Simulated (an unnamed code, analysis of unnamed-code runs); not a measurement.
# Li6MgBr8 (Fm-3m): V_Br (site 2), q = +1, part 2 of 2

How does the lattice of Li6MgBr8 (Fm-3m) respond to V_Br (site 2) at charge +1, and which states lie at the filling edge? The model is a cell of 60 host atoms with 1 Br taken out.

unnamed code; plane-wave PAW DFT, PBEsol; relaxation and single points of a defect supercell at fixed charge in a uniform background.

So far: Starting point; Relaxation, PBEsol.

## 3. Levels and charges at this geometry

Level of this step: plane-wave PAW DFT, PBEsol; single point of a charged defect supercell on the structure relaxed with PBEsol (unnamed code).

This run also reports how far each state near the gap is spread.

Contents of qp1.point/input.yaml:

```yaml
crystal:
  checkpoint: "../qp1.relax_smeared.run"
  host: checkpoint
total_charge: 1
basis:
  ecutwfc: 280
  xc_grid: 2
hamiltonian:
  xc: pbesol
kpoints:
  mp_grid: { grid: [1, 1, 1] }
scf:
  occupations: { method: fermi_dirac, width: 0.01 }
  max_iter: 80
output:
  forces: true
  eigenvalues: true
  charged_corrections:
    epsilon: 3.52
    static_epsilon: 11.03
    defect_position: [0.25, 0.25, 0.75]
  eigenstates: { localisation: true }
  populations: true
  band_densities: [{ bands: [v1, v1] }, { bands: [c1, c1] }]
  write_density: true
  write_potential: true
  volumetric_format: npy
checkpoint:
  read: "../qp1.relax_smeared.run"
  write: "../qp1.point.run"
  compress: false
  write_wavefunctions: false
  write_every: 100000
```

Launch:

```sh
$ dft run input.yaml --threads 4 --pin off --max-ram 7536MiB --backend cpu --events-out ev --progress --plain --runs-dir out
```

Numbers of over 12 decimals in the logs are rounded to 6 here.

Log:

```text
[...]
crystal.checkpoint: the structure is that of <dir>, a `relax` run, at its step 4: its result, under pbesol at a charge of 1 e; 59 atoms read, 0 with a starting moment; crystal.structure_sha256 for this input is
[...]
Crystal: 59 atoms, lattice volume = 1276.281 Å³
Basis set: ecut = 280 eV, 13613 PW (Γ), exchange–correlation on 120×120×120 points (8 copies of the dense FFT grid, shifted against one another)
Bands: 223, of which v1, the nominal top of the filled ones, is band 164 counted from 1 (163 counted from 0)
Symmetry: 1 space group operations
[...]
k-points: 1
[...]
Stability of the state it starts from, as read at its close in the unpolarized treatment: not read negative (Ritz values of 1 − χ₀K, real part plus size of imaginary part, from 1.0 to 1.4, by its mixing steps under no symmetry)
[...]
SCF iter   1: F=—  HF=-97443.265479 eV  |F-HF|=—  |Δ(HF+E_count)|=         —  Δρ=8.48e-7  dr2=1.27e-8  ethr=1.23e-11  ⟨swp⟩=5.0  Hψ=534  notcnv=0
[...]
SCF iter   2: F=-97443.265479 eV  HF=-97443.265479 eV  |F-HF|=1.40e-9  |Δ(HF+E_count)|=  6.69e-10  Δρ=4.58e-7  dr2=4.05e-9  ethr=3.87e-12  ⟨swp⟩=7.0  Hψ=1100  notcnv=0
SCF 1 converged in 2 iterations: F = -97443.265479 eV  dr2 = 4.05e-9
[...]
SCF converged after 2 iterations
Free energy (F): -97443.265479 eV
[...]
Internal energy: -97443.265479 eV  (E = F + TS)
E sigma→0 (E₀):  -97443.265479 eV
Fermi energy:    4.395845 eV
[...]
--- Forces (eV/Å), atoms counted from 1 ---
  atom   1  Li     0.00005133    -0.00006160     0.00074636
  atom   2  Li    -0.00015264    -0.00019808     0.00017470
  [... 4 atoms left out ...]
  atom   7  Li     0.00000630    -0.00021179    -0.00038871
  [... 1 atom left out ...]
  atom   9  Li     0.00061242    -0.00098429    -0.00085638
  [... 3 atoms left out ...]
  atom  13  Li     0.00041258    -0.00025738     0.00035450
  [... 3 atoms left out ...]
  atom  17  Li    -0.00072313     0.00048906    -0.00040614
  [... 3 atoms left out ...]
  atom  21  Li     0.00011763     0.00099807     0.00079728
  [... 14 atoms left out ...]
  atom  36  Br     0.00072196     0.00048527    -0.00100295
  [... 4 atoms left out ...]
  atom  41  Br     0.00002676     0.00015397    -0.00045353
  [... 3 atoms left out ...]
  atom  45  Br     0.00049070    -0.00110890     0.00022032
  [... 7 atoms left out ...]
  atom  53  Br     0.00083461    -0.00100398     0.00014105
  [... 6 atoms left out ...]
  max |Σ_I F_I| component: 6.12e-4 eV/Å
--- Charged-cell corrections in eV (Makov–Payne, q = +1.000 e, ε = 3.520 of the electrons, 11.030 with the ions) ---
[...]
E_corr1          = +0.535018  (monopole, q²α_M/2εL)
  F Makov-Payne    = n/a  (the rows are of the electrons' constant alone; dft place-levels tells what screens the charge)
[...]
--- Band table (eV) ---
[...]
--- Löwdin populations: 59 sites ---
  site symbol       q [e]
     0     Li      2.3997
     1     Li      2.3883
  [... 4 atoms left out ...]
     6     Li      2.3883
  [... 1 atom left out ...]
     8     Li      2.3883
  [... 3 atoms left out ...]
    12     Li      2.3883
  [... 3 atoms left out ...]
    16     Li      2.3884
  [... 3 atoms left out ...]
    20     Li      2.3883
  [... 14 atoms left out ...]
    35     Br      7.5502
  [... 4 atoms left out ...]
    40     Br      7.5502
  [... 3 atoms left out ...]
    44     Br      7.5502
  [... 7 atoms left out ...]
    52     Br      7.5502
  [... 6 atoms left out ...]
  spilling = 0.006739 (of n_electrons = 328.000000)
--- Band densities, each state counted as filled ---
  window                                       electrons  max residual (eV)  cut levels
  bands: [v1, v1]                               2.000000            6.7e-10           1
  bands: [c1, c1]                               2.000000             3.5e-5           0
```

The job ended after 2.3 s (4 threads of Intel Xeon Platinum 8488C (Sapphire Rapids), shared host; peak memory 0.84 GiB).

From eigenstates.tsv, first k-point; energies on the run's zero. The participation number counts the atoms that a state is spread over, of 59; bands count from 0.

| spin | band | energy (eV) | occupation | participation | largest share on | share |
| --- | --- | --- | --- | --- | --- | --- |
| both | 158 | 1.967 | 2.00 | 21.9 | Br57 | 0.09 |
| both | 159 | 1.967 | 2.00 | 17.7 | Br50 | 0.08 |
| both | 160 | 1.967 | 2.00 | 22.7 | Br39 | 0.08 |
| both | 161 | 2.183 | 2.00 | 35.6 | Br35 | 0.04 |
| both | 162 | 2.183 | 2.00 | 35.7 | Br59 | 0.04 |
| both | 163 | 2.183 | 2.00 | 35.7 | Br47 | 0.04 |
| both | 164 | 6.597 | 0.00 | 28.3 | Li2 | 0.07 |
| both | 165 | 7.181 | 0.00 | 33.6 | Mg25 | 0.06 |
| both | 166 | 7.781 | 0.00 | 51.1 | Br32 | 0.03 |
| both | 167 | 7.924 | 0.00 | 57.0 | Li21 | 0.02 |
| both | 168 | 7.924 | 0.00 | 53.9 | Li9 | 0.03 |

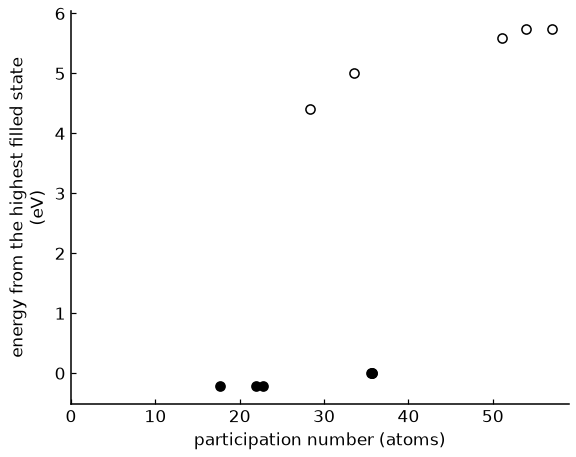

States next to the filling edge at the first k-point: energy against spread. Filled marks are occupied, open marks empty.

Under PBEsol at the zone centre alone, the highest filled state is spread over 36 of 59 atoms, and the lowest empty one, 4.41 eV above it, is spread over 28 of 59 atoms.

Löwdin populations of the atoms near the centre, and their excess over far atoms of the same element, which can also hold differences between inequivalent host sites (the log counts sites from 0):

| atom | distance from the centre (Å) | electrons | excess |
| --- | --- | --- | --- |
| Li2 | 2.93 | 2.388 | -0.012 |
| Li9 | 2.94 | 2.388 | -0.012 |
| Li17 | 2.94 | 2.388 | -0.012 |
| Li21 | 2.95 | 2.388 | -0.012 |
| Li7 | 2.95 | 2.388 | -0.012 |
| Li13 | 2.96 | 2.388 | -0.012 |
| Br41 | 3.74 | 7.550 | 0.004 |
| Br53 | 3.74 | 7.550 | 0.004 |

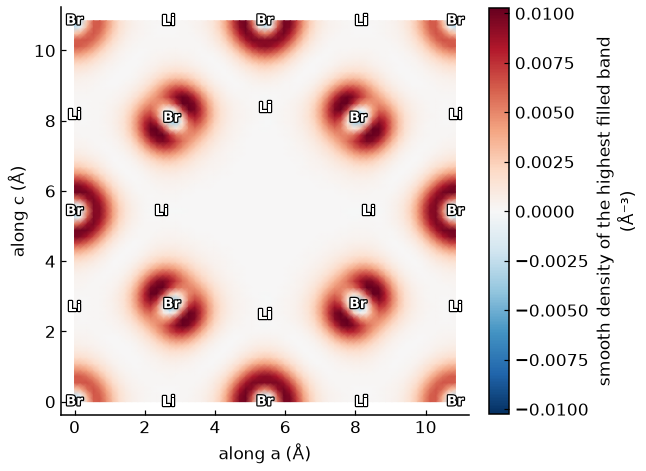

Smooth density of the highest filled band in the ac plane at fractional y = 0.250, through the centre, with atoms of Li and Br within 0.45 Å of it.

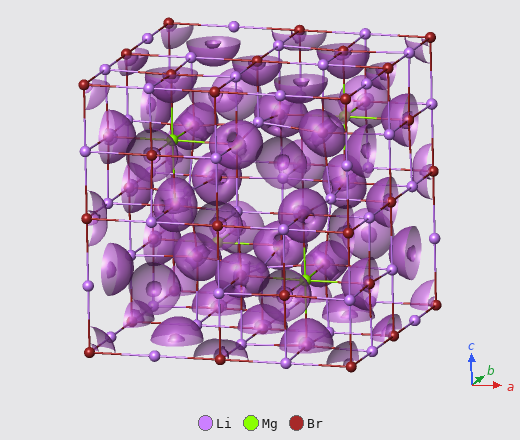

Surface of smooth density of the highest filled band = 0.0056 Å⁻³, which holds about 50 % of the integral of its size.

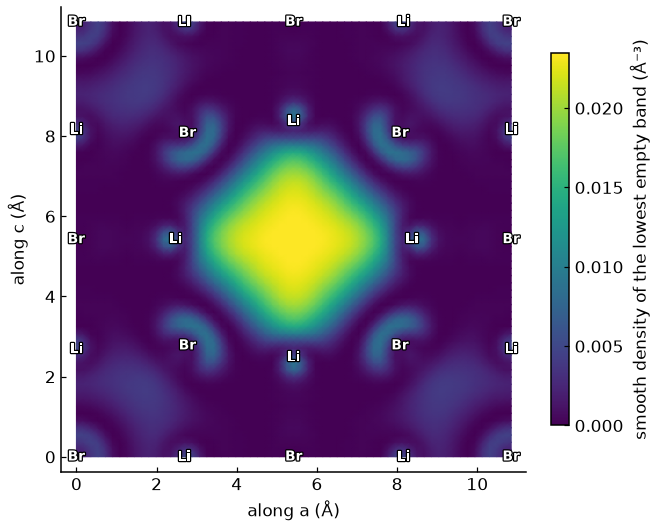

Smooth density of the lowest empty band in the ac plane at fractional y = 0.250, through the centre, with atoms of Li and Br within 0.45 Å of it.

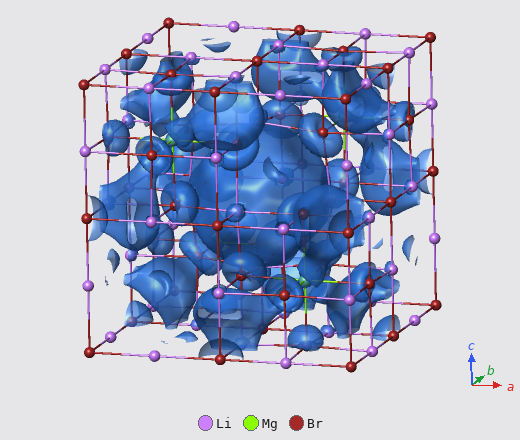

Surface of smooth density of the lowest empty band = 0.0019 Å⁻³, which holds about 70 % of the integral of its size.

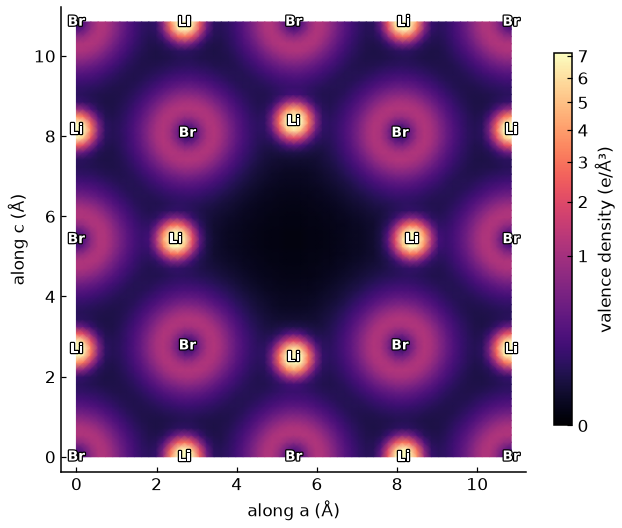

Valence density in the ac plane at fractional y = 0.250, through the centre, with atoms of Li and Br within 0.45 Å of it. It is the smooth field of the valence electrons, not physical close to the nuclei. The colour scale is stretched toward low values.

From the caveats of place-levels on the PBEsol run of this state at the zone centre alone, each cut to its opening words:

- charge +1: its only k-point is the zone centre, where a defect's energies can be off by tenths of an eV or more

## 4. Summary of results

```json
{"charge": "+1", "total moment": "none, the run has no spin polarisation", "energy gained in the first finished relaxation of this state as set up": "1.14 eV, from the randomly displaced start", "largest displacement from the ideal sites": "0.24 Å", "atoms nearest to the centre": "Li 2.93, Li 2.94, Li 2.94, Li 2.95, Li 2.95, Li 2.96 Å", "correction by place-levels, image charge and alignment (PBEsol)": "-0.06 eV", "highest filled state at the first k-point": "spread over 36 of 59 atoms", "lowest empty state at the first k-point": "4.41 eV above it, spread over 28 of 59 atoms"}
```

In words: At charge +1 the cell relaxes by 1.14 eV from its start (a figure that depends in part on that start) in its first finished relaxation; after the last one (PBEsol) atoms stand up to 0.24 Å from the ideal sites; at the first k-point the highest filled state is spread over 36 of 59 atoms and the lowest empty one lies 4.41 eV above it. place-levels (PBEsol) holds charge +1 at 0 μB, and puts (+1/0) at 3.73 eV above the valence top, with a gap of 4.71 eV. The energy fell by 1.139 eV from the randomly displaced start; against the sites as typed, Li17 ends farthest off, by 0.24 Å, once the mean shift is taken out. Against a neutral run at the same places, place-levels reads the difference in charge as narrow (1.79 Å where it is widest against the cell, wide from 1.88 Å); the carrier so read can be that of either run. Keep in mind: sampling at the zone centre alone can move energies of charged and open-shell states by tenths of an eV or more in cells of this size; PBEsol makes the gap too small and tends to spread out bound carriers.

[Logs are printed without paths, hosts, clocks, repeated set-up lines and the standing remarks that a program may print on its own settings, such as how far it seeks lower states.]

[Hosts, paths, dates, database ids (printed as entryN), source tags and the programs' standing remarks are cut or masked in the printed files.]

[A defect's name tells the site on which it was built; relaxed atoms can leave that site.]

[For some hosts the program warned that the k-mesh of the response run may be too coarse for force constants and the static dielectric constant; such warnings are not shown here.]
